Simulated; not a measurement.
# Surface and inner atoms of Rb: density of states

A free-standing slab of Rb with (311) faces, 18 atomic layers thick. Computed with PBE (a plane-wave cutoff of 420 eV and 6 × 6 × 1 k-points). Curves are smoothed (Gaussian, σ = 0.15 eV).

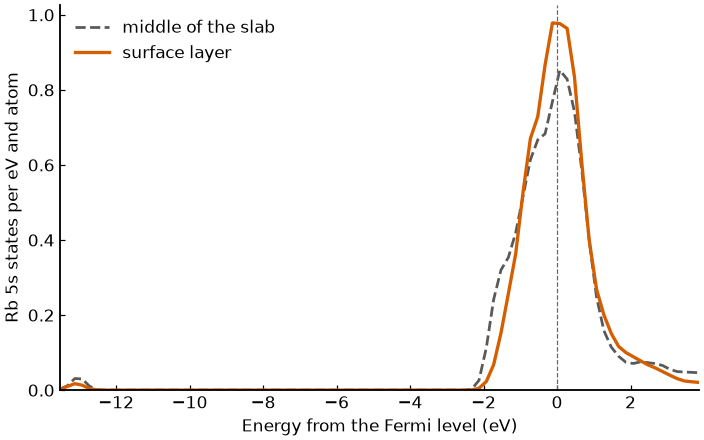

In the range drawn the filled Rb 5s states of a surface atom lie at −0.72 eV on average, those of an atom in the middle of the slab at −0.98 eV. At the Fermi level the surface atom has 0.98 Rb 5s states per eV, the inner one 0.82.

So thin a slab has no true bulk in its middle.

Run time: 11 min on 4 threads of Arm Neoverse V2, shared host (SCF, states at listed k-points and DOS, PBE, Rb, 18 atoms, k-mesh 6×6×1, cutoff 420 eV).
